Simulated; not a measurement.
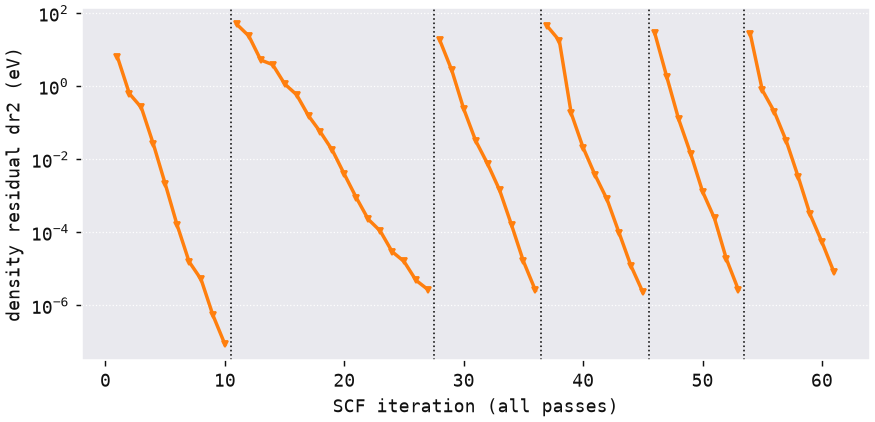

Convergence history. SCF iterations of a calculation: density residual dr2. Hf$_{9}$Ti$_{20}$O$_{18}$ (interface cell, 47 atoms in the cell); DFT PBE, scalar-relativistic, plane waves, PAW; cutoff 420 eV, 7×5×2 k-mesh, Gaussian smearing of 0.1 eV. Each stretch between dotted lines is the SCF of one geometry step of a relaxation. The starting density is a sum of atomic densities corrected by a trained network.

It was still iterating, at step 61, when the time limit ended it. There are 6 passes, of 10, 17, 9, 9, 8 and 8 iterations. In pass 6, the residual is still falling at the last step (down to 8 × 10⁻⁶). The residual starts near 6 and ends near 8 × 10⁻⁶ eV.

Cost: the PBE cell relaxation behind this was stopped at its time limit after 28 min of wall time on 8 threads of Intel Xeon Platinum 8259CL (Skylake/Cascade Lake). Shared host; development build.
